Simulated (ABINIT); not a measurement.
# Rpa calculation of WS2 (part 1 of 4)

- system: WS2 (P-6m2, 3 atoms in the cell)
- method: Kohn-Sham DFT of a periodic cell, LDA, PseudoDojo NC SR LDA v0.4.1 standard, RPA, no spin polarisation (ABINIT 10.8.3)

The structure derives from a Materials Project entry.

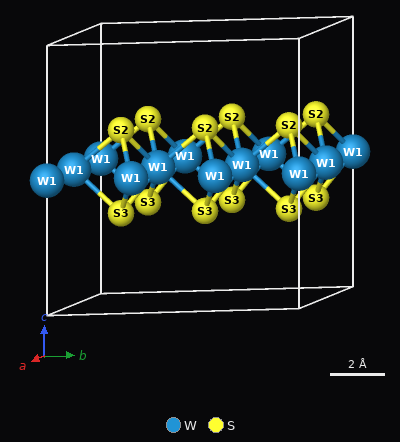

Figure 1. The structure (ball-and-stick view of the 2 × 3 repeat of the cell, with the vacuum cut short, seen slightly off an axis; atoms are numbered from 1 in the order of the input). An atom can appear more than once, as a periodic image.

### Input file
```
# Datasets
ndtset 5

# Pseudopotentials
pp_dirpath "./"
pseudos "W.upf, S.upf"

# Structure
acell 3*1.0
rprim
     6.0159740246     0.0000000000     0.0000000000
    -3.0079870123     5.2099863337     0.0000000000
     0.0000000000     0.0000000000    32.0319498662
ntypat 2
znucl 74 16
natom 3
typat 1 2 2
xred
            0.0            0.0            0.0
            1/3            2/3   0.0920005100
            1/3            2/3   0.9079994900

# Plane-wave basis
ecut 30.0

# k points
kptopt 1
ngkpt 6 6 1
nshiftk 1
shiftk 0.0 0.0 0.0
istwfk *1

# Exchange and correlation
ixc 7

# Bands and occupations
occopt 1

# SCF cycle
nstep 80
diemac 6.0

# Output
iomode 3
prteig 0
prtebands 0

# Dataset 1: ground state
nband1 13
tolvrs1 1.0e-12
prtden1 1
prtwf1 0

# Dataset 2: empty bands at fixed density
iscf2 -2
getden2 1
nband2 176
nbdbuf2 16
tolwfr2 1.0e-12
nstep2 120
prtden2 0

# Dataset 3: screening
optdriver3 3
getwfk3 2
nband3 74
ecuteps3 2.4
ecutwfn3 18.0
inclvkb3 2
gwcalctyp3 1
gwrpacorr3 1
nfreqim3 12

# Dataset 4: screening
optdriver4 3
getwfk4 2
nband4 114
ecuteps4 3.2
ecutwfn4 18.0
inclvkb4 2
gwcalctyp4 1
gwrpacorr4 1
nfreqim4 12

# Dataset 5: screening
optdriver5 3
getwfk5 2
nband5 160
ecuteps5 4.0
ecutwfn5 18.0
inclvkb5 2
gwcalctyp5 1
gwrpacorr5 1
nfreqim5 12
```

Machine: 4 threads of Intel Xeon (Granite Rapids), 96 GiB of memory available, shared host.

Launched with:
```bash
mpirun --bind-to none -np 4 abinit run.abi > log 2>&1
```

### The program's output
```
.Version 10.8.3 of ABINIT
 DATASET    1 : space group P-6 m 2 (#187); Bravais hP (primitive hexag.)
================================================================================
 Values of the parameters that define the memory need for DATASET  1.
     intxc =       0    ionmov =       0      iscf =       7    lmnmax =       8
     lnmax =       8     mgfft =     160  mpssoang =       4    mqgrid =    7898
     natom =       3  nloc_mem =       1    nspden =       1   nspinor =       1
    nsppol =       1      nsym =      12    n1xccc =    2501    ntypat =       2
    occopt =       1   xclevel =       1
       mpw =        7933          nfft =      144000          nkpt =           7
================================================================================
================================================================================

 DATASET    2 : space group P-6 m 2 (#187); Bravais hP (primitive hexag.)
================================================================================
 Values of the parameters that define the memory need for DATASET  2.
     intxc =       0    ionmov =       0      iscf =      -2    lmnmax =       8
     lnmax =       8     mgfft =     160  mpssoang =       4    mqgrid =    7898
     natom =       3  nloc_mem =       1    nspden =       1   nspinor =       1
    nsppol =       1      nsym =      12    n1xccc =    2501    ntypat =       2
    occopt =       1   xclevel =       1
       mpw =        7933          nfft =      144000          nkpt =           7
================================================================================
================================================================================

 DATASET    3 : space group P-6 m 2 (#187); Bravais hP (primitive hexag.)
================================================================================
 Values of the parameters that define the memory need for DATASET  3.
     intxc =       0    ionmov =       0      iscf =       7    lmnmax =       8
     lnmax =       8     mgfft =     125  mpssoang =       4    mqgrid =    6118
     natom =       3  nloc_mem =       1    nspden =       1   nspinor =       1
    nsppol =       1      nsym =      12    n1xccc =    2501    ntypat =       2
    occopt =       1   xclevel =       1
       mpw =        3684          nfft =       72000          nkpt =           7
================================================================================
================================================================================

 DATASET    4 : space group P-6 m 2 (#187); Bravais hP (primitive hexag.)
================================================================================
 Values of the parameters that define the memory need for DATASET  4.
     intxc =       0    ionmov =       0      iscf =       7    lmnmax =       8
     lnmax =       8     mgfft =     125  mpssoang =       4    mqgrid =    6118
     natom =       3  nloc_mem =       1    nspden =       1   nspinor =       1
    nsppol =       1      nsym =      12    n1xccc =    2501    ntypat =       2
    occopt =       1   xclevel =       1
       mpw =        3684          nfft =       72000          nkpt =           7
================================================================================
================================================================================

 DATASET    5 : space group P-6 m 2 (#187); Bravais hP (primitive hexag.)
================================================================================
 Values of the parameters that define the memory need for DATASET  5.
     intxc =       0    ionmov =       0      iscf =       7    lmnmax =       8
     lnmax =       8     mgfft =     125  mpssoang =       4    mqgrid =    6118
     natom =       3  nloc_mem =       1    nspden =       1   nspinor =       1
    nsppol =       1      nsym =      12    n1xccc =    2501    ntypat =       2
    occopt =       1   xclevel =       1
       mpw =        3684          nfft =       72000          nkpt =           7
================================================================================
================================================================================

--------------------------------------------------------------------------------
------------- Echo of variables that govern the present computation ------------
--------------------------------------------------------------------------------
 -outvars: echo values of preprocessed input variables --------
            acell      1.0000000000E+00  1.0000000000E+00  1.0000000000E+00 Bohr
              amu      1.83850000E+02  3.20660000E+01
           diemac      6.00000000E+00
             ecut1     3.00000000E+01 Hartree
             ecut2     3.00000000E+01 Hartree
             ecut3     1.80000000E+01 Hartree
             ecut4     1.80000000E+01 Hartree
             ecut5     1.80000000E+01 Hartree
          ecuteps1     0.00000000E+00 Hartree
          ecuteps2     0.00000000E+00 Hartree
          ecuteps3     2.40000000E+00 Hartree
          ecuteps4     3.20000000E+00 Hartree
          ecuteps5     4.00000000E+00 Hartree
          ecutwfn1     0.00000000E+00 Hartree
          ecutwfn2     0.00000000E+00 Hartree
          ecutwfn3     1.80000000E+01 Hartree
          ecutwfn4     1.80000000E+01 Hartree
          ecutwfn5     1.80000000E+01 Hartree
           getden1          0
           getden2          1
           getden3          0
           getden4          0
           getden5          0
           getwfk1          0
           getwfk2          0
           getwfk3          2
           getwfk4          2
           getwfk5          2
        gwcalctyp1          0
        gwcalctyp2          0
        gwcalctyp3          1
        gwcalctyp4          1
        gwcalctyp5          1
        gwrpacorr1          0
        gwrpacorr2          0
        gwrpacorr3          1
        gwrpacorr4          1
        gwrpacorr5          1
             iscf1          7
             iscf2         -2
             iscf3          7
             iscf4          7
             iscf5          7
              ixc           7
           jdtset        1    2    3    4    5
         kptrlatt        6    0    0      0    6    0      0    0    1
          kptrlen      3.60958441E+01
            natom           3
            nband1         13
            nband2        176
            nband3         74
            nband4        114
            nband5        160
           nbdbuf1          0
           nbdbuf2         16
           nbdbuf3          0
           nbdbuf4          0
           nbdbuf5          0
           ndtset           5
          nfreqim1         -1
          nfreqim2         -1
          nfreqim3         12
          nfreqim4         12
          nfreqim5         12
            ngfft1         30      30     160
            ngfft2         30      30     160
            ngfft3         24      24     125
            ngfft4         24      24     125
            ngfft5         24      24     125
             nkpt           7
           npweps1          0
           npweps2          0
           npweps3        179
           npweps4        295
           npweps5        395
            nstep1         80
            nstep2        120
            nstep3         80
            nstep4         80
            nstep5         80
             nsym          12
           ntypat           2
        optdriver1          0
        optdriver2          0
        optdriver3          3
        optdriver4          3
        optdriver5          3
           prtden1          1
           prtden2          0
           prtden3          1
           prtden4          1
           prtden5          1
        prtebands           0
           prteig           0
            prtwf1          0
            prtwf2          1
            prtwf3          1
            prtwf4          1
            prtwf5          1
            rprim      6.0159740246E+00  0.0000000000E+00  0.0000000000E+00
                      -3.0079870123E+00  5.2099863337E+00  0.0000000000E+00
                       0.0000000000E+00  0.0000000000E+00  3.2031949866E+01
          spgroup         187
           tolvrs1     1.00000000E-12
           tolvrs2     0.00000000E+00
           tolvrs3     0.00000000E+00
           tolvrs4     0.00000000E+00
           tolvrs5     0.00000000E+00
           tolwfr1     0.00000000E+00
           tolwfr2     1.00000000E-12
           tolwfr3     0.00000000E+00
           tolwfr4     0.00000000E+00
           tolwfr5     0.00000000E+00
            typat      1  2  2
           xangst      0.0000000000E+00  0.0000000000E+00  0.0000000000E+00
                       9.7761040294E-17  1.8380040234E+00  1.5594618096E+00
                       9.7761040294E-17  1.8380040234E+00  1.5391116069E+01
            xcart      0.0000000000E+00  0.0000000000E+00  0.0000000000E+00
                       1.8474159194E-16  3.4733242225E+00  2.9469557240E+00
                       1.8474159194E-16  3.4733242225E+00  2.9084994142E+01
             xred      0.0000000000E+00  0.0000000000E+00  0.0000000000E+00
                       3.3333333333E-01  6.6666666667E-01  9.2000510000E-02
                       3.3333333333E-01  6.6666666667E-01  9.0799949000E-01
            znucl       74.00000   16.00000

================================================================================

 chkinp: Checking input parameters for consistency, jdtset=   1.

 chkinp: Checking input parameters for consistency, jdtset=   2.

 chkinp: Checking input parameters for consistency, jdtset=   3.

 chkinp: Checking input parameters for consistency, jdtset=   4.

 chkinp: Checking input parameters for consistency, jdtset=   5.

================================================================================
== DATASET  1 ==================================================================

--- !DatasetInfo
iteration_state: {dtset: 1, }
dimensions: {natom: 3, nkpt: 7, mband: 13, nsppol: 1, nspinor: 1, nspden: 1, mpw: 7933, }
cutoff_energies: {ecut:  30.0, pawecutdg:  -1.0, }
electrons: {nelect:   2.60000000E+01, charge:   0.00000000E+00, occopt:   1.00000000E+00, tsmear:   1.00000000E-02, }
meta: {optdriver: 0, ionmov: 0, optcell: 0, iscf: 7, paral_kgb: 0, }
...

 Exchange-correlation functional for the present dataset will be:
  LDA: Perdew-Wang 92 LSD fit to Ceperley-Alder data - ixc=7
  J.P.Perdew and Y.Wang, PRB 45, 13244 (1992)

 Real(R)+Recip(G) space primitive vectors, cartesian coordinates (Bohr,Bohr^-1):
 R(1)=  6.0159740  0.0000000  0.0000000  G(1)=  0.1662241  0.0959695  0.0000000
 R(2)= -3.0079870  5.2099863  0.0000000  G(2)=  0.0000000  0.1919391  0.0000000
 R(3)=  0.0000000  0.0000000 32.0319499  G(3)=  0.0000000  0.0000000  0.0312188
 Unit cell volume ucvol=  1.0039820E+03 bohr^3
 Angles (23,13,12)=  9.00000000E+01  9.00000000E+01  1.20000000E+02 degrees

 getcut: wavevector=  0.0000  0.0000  0.0000  ngfft=  30  30 160
         ecut(hartree)=     30.000   => boxcut(ratio)=   2.02400

--- Pseudopotential description ------------------------------------------------
- pspini: atom type   1  psp file is ./W.upf
  74.00000  14.00000  180309                  znucl, zion, pspdat
12 -1012 3 -1 1380                            pspcod,pspxc,lmax,lloc,mmax
     nproj     2     2     2     2

- pspini: atom type   2  psp file is ./S.upf
  16.00000   6.00000  180309                  znucl, zion, pspdat
12 -1012 2 -1 1132                            pspcod,pspxc,lmax,lloc,mmax
     nproj     2     2     2     0

   7.42794390E+02                                ecore*ucvol(ha*bohr**3)
--------------------------------------------------------------------------------

================================================================================

--- !BeginCycle
iteration_state: {dtset: 1, }
solver: {iscf: 7, nstep: 80, nline: 4, wfoptalg: 0, }
tolerances: {tolvrs: 1.00E-12, }
...

     iter   Etot(hartree)      deltaE(h)  residm     vres2
 ETOT  1  -97.839986351778    -9.784E+01 4.990E-02 9.511E+02
 ETOT  2  -97.367967624039     4.720E-01 4.034E-03 1.142E+04
 ETOT  3  -98.090426080989    -7.225E-01 1.986E-03 9.588E+02
 ETOT  4  -98.124563446767    -3.414E-02 2.195E-04 3.479E+02
 ETOT  5  -98.136124441384    -1.156E-02 4.778E-05 2.994E+01
 ETOT  6  -98.136343092418    -2.187E-04 8.215E-06 4.742E+01
 ETOT  7  -98.137654682915    -1.312E-03 9.531E-06 3.695E-01
 ETOT  8  -98.137666034983    -1.135E-05 6.036E-07 8.447E-02
 ETOT  9  -98.137666846003    -8.110E-07 6.724E-08 3.087E-02
 ETOT 10  -98.137667287784    -4.418E-07 1.513E-08 4.247E-03
 ETOT 11  -98.137667407432    -1.196E-07 4.313E-09 1.470E-04
 ETOT 12  -98.137667413303    -5.871E-09 9.261E-10 1.279E-05
 ETOT 13  -98.137667413799    -4.967E-10 3.269E-10 2.156E-06
 ETOT 14  -98.137667413900    -1.008E-10 7.388E-11 4.676E-08
 ETOT 15  -98.137667413934    -3.423E-11 2.088E-11 1.491E-08
 ETOT 16  -98.137667413942    -7.176E-12 5.443E-12 5.684E-10
 ETOT 17  -98.137667413943    -1.180E-12 1.567E-12 4.585E-11
 ETOT 18  -98.137667413926     1.680E-11 4.235E-13 2.643E-12
 ETOT 19  -98.137667413926    -3.126E-13 1.200E-13 1.057E-12
 ETOT 20  -98.137667413924     2.217E-12 3.351E-14 9.983E-14

 At SCF step   20       vres2   =  9.98E-14 < tolvrs=  1.00E-12 =>converged.

 Cartesian components of stress tensor (hartree/bohr^3)
  sigma(1 1)=  8.75774027E-05  sigma(3 2)=  0.00000000E+00
  sigma(2 2)=  8.75774027E-05  sigma(3 1)=  0.00000000E+00
  sigma(3 3)=  5.06147216E-05  sigma(2 1)=  0.00000000E+00
```

Run time: the ABINIT run behind this (3 atoms in its input) took 4.2 min of wall time on 4 MPI ranks of Intel Xeon 6975P-C (Granite Rapids). The machine was shared with other jobs.
